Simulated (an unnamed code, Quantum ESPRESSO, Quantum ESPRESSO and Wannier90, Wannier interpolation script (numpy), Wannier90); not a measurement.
## InBi: spin Hall conductivity from Wannier functions

How well does InBi turn a charge current into a spin current?

Program: Quantum ESPRESSO and Wannier90. Level of theory: PBE, plane waves, spinors with spin–orbit coupling; Wannier interpolation. Results are calculated unless marked as measured.

The database entry behind the starting cell differs from later determinations by our own check (an axis about 1.4 % long against later determinations), so it need not match the best structure at ambient conditions.

## Step 1: Starting point

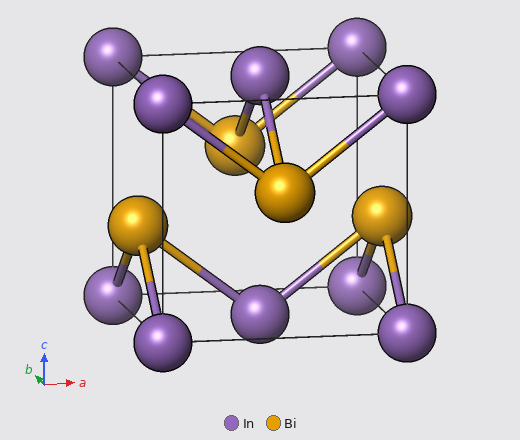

The starting structure, seen slightly off an axis (indium purple, bismuth orange). Some periodic images of atoms are drawn too.

The cell is taken from the Crystallography Open Database. 

## Step 2: The state with spin–orbit coupling

A spin Hall current needs spin–orbit coupling here, so the states are spinors from the start. The run fixes the density and the energy scale for the windows of the Wannier step.

The input, scf.in:

```
&control
  calculation = 'scf', prefix = 'w', outdir = './tmp', pseudo_dir = './pseudo'
/
&system
  ibrav = 0, nat = 4, ntyp = 2
  ecutwfc = 53
  occupations = 'smearing', smearing = 'fd', degauss = 0.003675
  nbnd = 75
  noncolin = .true., lspinorb = .true.
/
&electrons
  conv_thr = 1e-09, mixing_beta = 0.4, mixing_mode = 'plain', electron_maxstep = 100
/
CELL_PARAMETERS angstrom
 4.95890000 0.00000000 0.00000000
 0.00000000 4.95890000 0.00000000
 0.00000000 0.00000000 4.83960000
ATOMIC_SPECIES
 In 1.0 In.upf
 Bi 1.0 Bi.upf
ATOMIC_POSITIONS crystal
 In 0.00000000 0.00000000 0.00000000
 In 0.50000000 0.50000000 0.00000000
 Bi 0.00000000 0.50000000 0.39180000
 Bi 0.50000000 0.00000000 0.60820000
K_POINTS automatic
 4 4 4 0 0 0
```

Started as:

```console
$ OMP_NUM_THREADS=1 mpirun -n 4 pw.x -nk 4 -in scf.in > scf.out
```

Log:

```text
[excerpt: banner, timings and solver notes left out]
Program PWSCF v.7.5 starts
     bravais-lattice index     =            0
     lattice parameter (alat)  =       9.3710  a.u.
     unit-cell volume          =     803.1132 (a.u.)^3
     number of atoms/cell      =            4
     number of atomic types    =            2
     number of electrons       =        56.00
     number of Kohn-Sham states=           75
     kinetic-energy cutoff     =      53.0000  Ry
     charge density cutoff     =     212.0000  Ry
     scf convergence threshold =      1.0E-09
     mixing beta               =       0.4000
     number of iterations used =            8  plain     mixing
     Exchange-correlation= PBE
                           (   1   4   3   4   0   0   0)
     Non magnetic calculation with spin-orbit
     celldm(1)=   9.370963  celldm(2)=   0.000000  celldm(3)=   0.000000
     celldm(4)=   0.000000  celldm(5)=   0.000000  celldm(6)=   0.000000
     crystal axes: (cart. coord. in units of alat)
               a(1) = (   1.000000   0.000000   0.000000 )
               a(2) = (   0.000000   1.000000   0.000000 )
               a(3) = (   0.000000   0.000000   0.975942 )
     reciprocal axes: (cart. coord. in units 2 pi/alat)
               b(1) = (  1.000000  0.000000  0.000000 )
               b(2) = (  0.000000  1.000000  0.000000 )
               b(3) = (  0.000000  0.000000  1.024651 )
     PseudoPot. # 1 for In read from file:
     ./pseudo/In.upf
     Pseudo is Norm-conserving + core correction, Zval = 13.0
     Generated using ONCVPSP code by D. R. Hamann
     PseudoPot. # 2 for Bi read from file:
     ./pseudo/Bi.upf
     Pseudo is Norm-conserving + core correction, Zval = 15.0
     Generated using ONCVPSP code by D. R. Hamann
     atomic species   valence    mass     pseudopotential
     In               13.00     1.00000     In( 1.00)
     Bi               15.00     1.00000     Bi( 1.00)
     16 Sym. Ops., with inversion, found ( 8 have fractional translation)
   Cartesian axes
     site n.     atom                  positions (alat units)
         1        In     tau(   1) = (   0.0000000   0.0000000   0.0000000  )
         2        In     tau(   2) = (   0.5000000   0.5000000   0.0000000  )
         3        Bi     tau(   3) = (   0.0000000   0.5000000   0.3823742  )
         4        Bi     tau(   4) = (   0.5000000   0.0000000   0.5935681  )
     number of k points=    18  Fermi-Dirac smearing, width (Ry)=  0.0037
                       cart. coord. in units 2pi/alat
[... cut ...]
          k =-0.5000-0.5000 0.2562 (  5268 PWs)   bands (ev):
   -13.5862 -13.5862 -13.5862 -13.5862 -13.5687 -13.5687 -13.5687 -13.5687
   -10.6108 -10.6108 -10.6108 -10.6108 -10.6015 -10.6015 -10.6015 -10.6015
   -10.5766 -10.5766 -10.5766 -10.5766  -4.4948  -4.4948  -4.4948  -4.4948
    -4.4762  -4.4762  -4.4762  -4.4762  -3.6763  -3.6763  -3.6763  -3.6763
    -3.6379  -3.6379  -3.6379  -3.6379  -3.5640  -3.5640  -3.5640  -3.5640
     0.1914   0.1914   0.1914   0.1914   4.6186   4.6186   4.6186   4.6186
     7.5437   7.5437   7.5437   7.5437   8.2446   8.2446   8.2446   8.2446
    13.1642  13.1642  13.1642  13.1642  14.2834  14.2834  14.2834  14.2834
    16.2997  16.2997  16.2997  16.2997  17.2256  17.2256  17.2256  17.2256
    19.0844  19.0844  19.0853
          k =-0.5000-0.5000-0.5123 (  5248 PWs)   bands (ev):
   -13.5858 -13.5858 -13.5858 -13.5858 -13.5681 -13.5681 -13.5681 -13.5681
   -10.6105 -10.6105 -10.6105 -10.6105 -10.6023 -10.6023 -10.6023 -10.6023
   -10.5752 -10.5752 -10.5752 -10.5752  -4.4946  -4.4946  -4.4946  -4.4946
    -4.4777  -4.4777  -4.4777  -4.4777  -3.6801  -3.6801  -3.6801  -3.6801
    -3.6394  -3.6394  -3.6394  -3.6394  -3.5594  -3.5594  -3.5594  -3.5594
     0.3641   0.3641   0.3641   0.3641   5.5530   5.5530   5.5530   5.5530
     6.2126   6.2126   6.2126   6.2126   6.9497   6.9497   6.9497   6.9497
    14.1892  14.1892  14.1892  14.1892  16.5853  16.5853  16.5853  16.5853
    17.2759  17.2759  17.2759  17.2759  17.7501  17.7501  17.7501  17.7501
    19.1833  19.1833  19.1834
     the Fermi energy is    10.5985 ev
!    total energy              =    -593.23887528 Ry
     estimated scf accuracy    <          1.7E-11 Ry
     smearing contrib. (-TS)   =      -0.00129882 Ry
     internal energy E=F+TS    =    -593.23757646 Ry
     The total energy is F=E-TS. E is the sum of the following terms:
     one-electron contribution =    -165.91760709 Ry
     hartree contribution      =     122.85926544 Ry
     xc contribution           =    -166.25965861 Ry
     ewald contribution        =    -383.91957620 Ry
     convergence has been achieved in  10 iterations
     XML data file, charge density, pseudopotentials, collected wavefunctions
     Called by init_run:
     Called by electrons:
     Called by c_bands:
     Called by *egterg:
     Called by h_psi:
                                        0.00s GPU  (     243 calls)
     General routines
     Parallel routines
=------------------------------------------------------------------------------=
   JOB DONE.
=------------------------------------------------------------------------------=
=------------------------------------------------------------------------------=
   JOB DONE.
=------------------------------------------------------------------------------=
```

Elapsed: 83 s, on 4 MPI ranks of Intel Xeon at 2.70GHz, shared host; 5.4 min of CPU time.

This step gave:

- Fermi energy: 10.60 eV

The run, held to time reversal, converged; its Fermi energy lies at 10.60 eV on this program's zero.

## Step 3: States along a path

A path that lies mostly off the mesh serves as the test of the interpolation.

The input, bands.in:

```
&control
  calculation = 'bands', prefix = 'w', outdir = './tmp', pseudo_dir = './pseudo', verbosity = 'low'
/
&system
  ibrav = 0, nat = 4, ntyp = 2
  ecutwfc = 53
  occupations = 'smearing', smearing = 'fd', degauss = 0.003675
  nbnd = 75
  noncolin = .true., lspinorb = .true.
/
&electrons
  conv_thr = 1e-09, mixing_beta = 0.4, mixing_mode = 'plain', electron_maxstep = 100, diago_full_acc = .true.
/
CELL_PARAMETERS angstrom
 4.95890000 0.00000000 0.00000000
 0.00000000 4.95890000 0.00000000
 0.00000000 0.00000000 4.83960000
ATOMIC_SPECIES
 In 1.0 In.upf
 Bi 1.0 Bi.upf
ATOMIC_POSITIONS crystal
 In 0.00000000 0.00000000 0.00000000
 In 0.50000000 0.50000000 0.00000000
 Bi 0.00000000 0.50000000 0.39180000
 Bi 0.50000000 0.00000000 0.60820000
K_POINTS crystal_b
6
 0.00000000 0.00000000 0.00000000 10
 0.00000000 0.50000000 0.00000000 10
 0.50000000 0.50000000 0.00000000 10
 0.00000000 0.00000000 0.00000000 10
 0.00000000 0.00000000 0.50000000 10
 0.00000000 0.50000000 0.50000000 10
```

Started as:

```console
$ OMP_NUM_THREADS=1 mpirun -n 4 pw.x -nk 4 -in bands.in > bands.out
```

Log:

```text
[excerpt: banner, timings and solver notes left out]
[banner, memory and clock lines left out]
     bravais-lattice index     =            0
     lattice parameter (alat)  =       9.3710  a.u.
     unit-cell volume          =     803.1132 (a.u.)^3
     number of atoms/cell      =            4
     number of atomic types    =            2
     number of electrons       =        56.00
     number of Kohn-Sham states=           75
     kinetic-energy cutoff     =      53.0000  Ry
     charge density cutoff     =     212.0000  Ry
     Exchange-correlation= PBE
[...]
-4.4673  -4.4673  -4.4673  -4.4673  -3.6613  -3.6613  -3.6613  -3.6613
    -3.6160  -3.6160  -3.6160  -3.6160  -3.6097  -3.6097  -3.6097  -3.6097
     0.0540   0.0540   0.0540   0.0540   4.4980   4.4980   4.4980   4.4980
     8.7836   8.7836   8.7836   8.7836   9.8314   9.8314   9.8314   9.8314
    10.6414  10.6414  10.6414  10.6414  12.4249  12.4249  12.4249  12.4249
    15.9158  15.9158  15.9158  15.9158  16.6993  16.6993  16.6993  16.6993
    19.1300  19.1300  19.1300
     XML data file, pseudopotentials, collected wavefunctions
                                        0.00s GPU  (    1122 calls)
                                        0.00s GPU  (    1122 calls)
```

Run time: 3.4 min. Hardware: 4 MPI ranks.

## Step 4: Non-self-consistent run

This interface needs every point of a uniform mesh, without symmetry, and many empty states for the outer window.

The input, nscf.in:

```
&control
  calculation = 'nscf', prefix = 'w', outdir = './tmp', pseudo_dir = './pseudo', verbosity = 'low'
/
&system
  ibrav = 0, nat = 4, ntyp = 2
  ecutwfc = 53
  occupations = 'smearing', smearing = 'fd', degauss = 0.003675
  nbnd = 90
  noncolin = .true., lspinorb = .true.
  nosym = .true., noinv = .true.
/
&electrons
  conv_thr = 1e-09, mixing_beta = 0.4, mixing_mode = 'plain', electron_maxstep = 100, diago_full_acc = .true.
/
CELL_PARAMETERS angstrom
 4.95890000 0.00000000 0.00000000
 0.00000000 4.95890000 0.00000000
 0.00000000 0.00000000 4.83960000
ATOMIC_SPECIES
 In 1.0 In.upf
 Bi 1.0 Bi.upf
ATOMIC_POSITIONS crystal
 In 0.00000000 0.00000000 0.00000000
 In 0.50000000 0.50000000 0.00000000
 Bi 0.00000000 0.50000000 0.39180000
 Bi 0.50000000 0.00000000 0.60820000
K_POINTS crystal
27
 0.0000000000 0.0000000000 0.0000000000 0.03703704
 0.0000000000 0.0000000000 0.3333333333 0.03703704
 0.0000000000 0.0000000000 0.6666666667 0.03703704
 ... (the rest of the uniform mesh)
```

Started as:

```console
$ OMP_NUM_THREADS=1 mpirun -n 4 pw.x -nk 4 -in nscf.in > nscf.out
```

Log:

```text
[excerpt: banner, timings and solver notes left out]
[banner, memory and clock lines left out]
     bravais-lattice index     =            0
     lattice parameter (alat)  =       9.3710  a.u.
     unit-cell volume          =     803.1132 (a.u.)^3
     number of atoms/cell      =            4
     number of atomic types    =            2
     number of electrons       =        56.00
     number of Kohn-Sham states=           90
     kinetic-energy cutoff     =      53.0000  Ry
     charge density cutoff     =     212.0000  Ry
[...]
12.0472  12.0472  13.1915  13.1915  14.3707  14.3707  14.7013  14.7013
    15.1473  15.1473  16.0278  16.0278  16.4923  16.4923  17.4033  17.4033
    18.3904  18.3904  18.8527  18.8527  18.9517  18.9517  19.8854  19.8854
    21.4634  21.4634  21.6988  21.6988  22.1748  22.1748  22.4318  22.4318
    22.8374  22.8374
     the Fermi energy is    10.6061 ev
     (compare with:    10.5985 eV, computed in scf)
     XML data file, pseudopotentials, collected wavefunctions
                                        0.00s GPU  (     399 calls)
                                        0.00s GPU  (     399 calls)
```

Run time: 2.5 min. Hardware: 4 MPI ranks.

## Step 5: Overlaps, projections and spin matrices

Overlaps between neighbouring points give spreads and the position operator; the spin matrices serve the spin current.

The input, pw2wan.in:

```
&inputpp
  outdir = './tmp', prefix = 'w', seedname = 'w'
  write_mmn = .true., write_amn = .true., write_spn = .true., spn_formatted = .true.
/
```

Started as:

```console
$ OMP_NUM_THREADS=1 mpirun -n 4 pw2wannier90.x -in pw2wan.in > pw2wannier90.out
```

Log:

```text
[excerpt: banner, timings and solver notes left out]
[banner, memory and clock lines left out]
     Reading nscf_save data
     ./tmp/w.save/
     IMPORTANT: XC functional enforced from input :
     Exchange-correlation= PBE
                           (   1   4   3   4   0   0   0)
     Any further DFT definition will be discarded
     Please, verify this is what you really want
     Reading collected, re-writing distributed wavefunctions
      Spin CASE ( non-collinear )
  Wannier mode is: standalone
  -----------------
  *** Reading nnkp
  -----------------
[...]
0.000000    0.000000    0.000000  1  1  1    1.000000
[... cut ...]
  *** Compute  A projections
  Number of local k points =       27
  AMN calculated
  ---------------
  *** Compute  M
  ---------------
  Number of local k points =       27
  MMN calculated
  ------------------
  *** Compute  Spin
  ------------------
  Number of local k points =       27
  SPIN calculated
  *** Orbital terms are not computed
  *** SHC terms are not computed
  ----------------
  *** Write bands
  ----------------
  *** Plot info is not printed
  *** Parity info is not printed
  ------------
  *** Stop pp
  ------------
     Internal routines:
     Internal routines:
```

The job ended after 15 s (4 MPI ranks).

## Step 6: Another try

This run tests a mistake that is easy to make.

The input, w.win:

```
num_wann = 32
num_bands = 50
exclude_bands = 1-40
dis_win_max = 11.6
dis_froz_max = 10.6
dis_num_iter = 100
dis_conv_tol = 1e-7
dis_mix_ratio = 0.8
num_iter = 0
conv_tol = 1e-6
conv_window = 4
num_print_cycles = 50
guiding_centres = true
spinors = true
spn_formatted = true
write_u_matrices = true
begin projections
f=0.000000,0.000000,0.000000:s;p
f=0.500000,0.500000,0.000000:s;p
f=0.000000,0.500000,0.391800:s;p
f=0.500000,0.000000,0.608200:s;p
end projections
begin unit_cell_cart
ang
 4.95890000 0.00000000 0.00000000
 0.00000000 4.95890000 0.00000000
 0.00000000 0.00000000 4.83960000
end unit_cell_cart
begin atoms_frac
In 0.00000000 0.00000000 0.00000000
In 0.50000000 0.50000000 0.00000000
Bi 0.00000000 0.50000000 0.39180000
Bi 0.50000000 0.00000000 0.60820000
end atoms_frac
mp_grid = 3 3 3
begin kpoints
 0.0000000000 0.0000000000 0.0000000000
 0.0000000000 0.0000000000 0.3333333333
 0.0000000000 0.0000000000 0.6666666667
 ... (the rest of the uniform mesh)
end kpoints
```

Started as:

```console
$ OMP_NUM_THREADS=1 wannier90.x w > wannier90_bad.out
```

Log:

```text
[excerpt: banners, tables of k-points and intermediate centres left out]
                                    SYSTEM
                                    ------
                              Lattice Vectors (Ang)
                    a_1     4.958900   0.000000   0.000000
                    a_2     0.000000   4.958900   0.000000
                    a_3     0.000000   0.000000   4.839600
                   Unit Cell Volume:     119.00910  (Ang^3)
                        Reciprocal-Space Vectors (Ang^-1)
                    b_1     1.267052   0.000000   0.000000
                    b_2     0.000000   1.267052   0.000000
                    b_3     0.000000   0.000000   1.298286
 *----------------------------------------------------------------------------*
 |   Site       Fractional Coordinate          Cartesian Coordinate (Ang)     |
 +----------------------------------------------------------------------------+
 | in   1   0.00000   0.00000   0.00000   |    0.00000   0.00000   0.00000    |
 | in   2   0.50000   0.50000   0.00000   |    2.47945   2.47945   0.00000    |
 | bi   1   0.00000   0.50000   0.39180   |    0.00000   2.47945   1.89616    |
 | bi   2   0.50000   0.00000   0.60820   |    2.47945   0.00000   2.94344    |
 *----------------------------------------------------------------------------*
[... cut ...]
 +----------------------------------------------------------------------------+
 |                    Distance to Nearest-Neighbour Shells                    |
 |                    ------------------------------------                    |
 |          Shell             Distance (Ang^-1)          Multiplicity         |
 |          -----             -----------------          ------------         |
 +----------------------------------------------------------------------------+
 | The b-vectors are chosen automatically                                     |
 | The following shells are used:                       1,  2                 |
 +----------------------------------------------------------------------------+
 |                        Shell   # Nearest-Neighbours                        |
 |                        -----   --------------------                        |
 |                          1               4                                 |
 |                          2               2                                 |
 +----------------------------------------------------------------------------+
 | Completeness relation is fully satisfied [Eq. (B1), PRB 56, 12847 (1997)]  |
 +----------------------------------------------------------------------------+
 |                  b_k Vectors (Ang^-1) and Weights (Ang^2)                  |
 |                  ----------------------------------------                  |
 |            No.         b_k(x)      b_k(y)      b_k(z)        w_b           |
 |            ---        --------------------------------     --------        |
 +----------------------------------------------------------------------------+
 |                           b_k Directions (Ang^-1)                          |
 |                           -----------------------                          |
 |            No.           x           y           z                         |
 |            ---        --------------------------------                     |
 +----------------------------------------------------------------------------+
 Starting a new Wannier90 calculation ...
 Reading overlaps from w.mmn
 Reading projections from w.amn
 *------------------------------- DISENTANGLE --------------------------------*
 +----------------------------------------------------------------------------+
 |                              Energy  Windows                               |
 |                              ---------------                               |
 |                   Outer:   -1.54049  to   11.60000  (eV)                   |
 |                   Inner:   -1.54049  to   10.60000  (eV)                   |
 +----------------------------------------------------------------------------+
 Error at k-point    1 ndimwin 18 num_wann 32
 Exiting.......
 dis_windows: Energy window contains fewer states than number of target WFs
 (rank: 0)
```

The input was rejected at the start.

The program's message: “dis_windows: Energy window contains fewer states than number of target WFs”

The fault put into the input: an outer window too narrow for the functions.

The subspace is picked from the outer window, which must hold at least as many states as functions at every k-point. Its top has to go up.

(Continued in part 2 of 3.)

[Logs and program files are shortened in this print: banners, set-up blocks, solver, clock and traceback lines can be left out without a mark of their own.]

[Logs are printed without paths, hosts, clocks, repeated set-up lines and the standing remarks that a program may print on its own settings, such as how far it seeks lower states.]

[Hosts, paths, dates, database ids (printed as entryN), source tags and the programs' standing remarks are cut or masked in the printed files.]

[Where a cell is said to come from a database of computed structures, the database is the Materials Project.]

[Lattice constants of own cells that a recipe calls measured were typed without a cited source.]
